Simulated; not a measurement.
# Relaxation around Sb on the S site in ZnS

Sb on the S site in ZnS, a crystal with space group F4̄3m: neutral, in a supercell of 54 atoms whose total spin moment was set to 1 μB. The atoms were relaxed with r²SCAN.

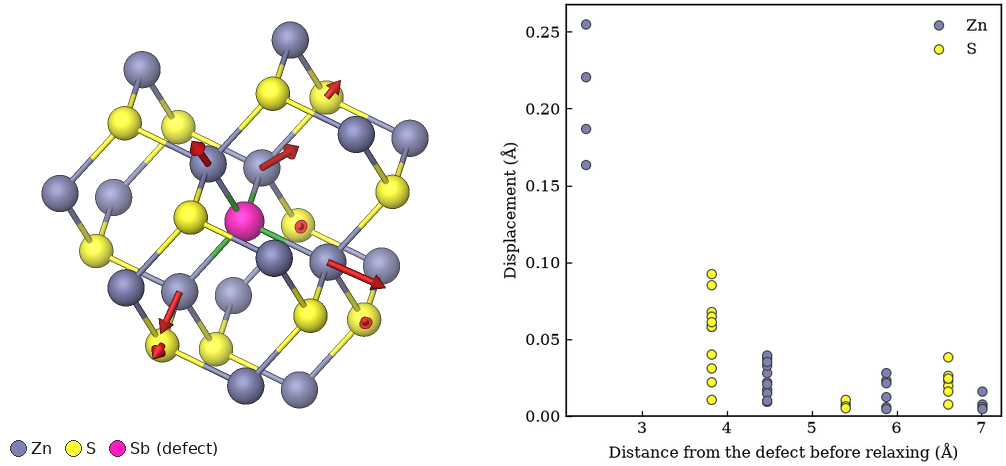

Left: the surroundings of the defect before relaxing, with arrows 6 times as long as the displacements. Right: how far each other atom moves.

The nearest neighbours of the Sb atom are four Zn. Their distance from it grows from 2.33 to 2.53 Å on average. They don't all do so alike: afterwards they lie between 2.48 and 2.63 Å away. The largest displacement of another atom is 0.26 Å; beyond 5.7 Å, half the shortest distance between a defect and its periodic image, no atom moves by more than 0.04 Å.

Cost of the run (relaxation of atoms, r2SCAN, spin-polarised, Zn27SbS26, 54 atoms, k-mesh 1×1×1, cutoff 500 eV): 13 min of wall time on 4 threads of Arm Neoverse V2, shared host.
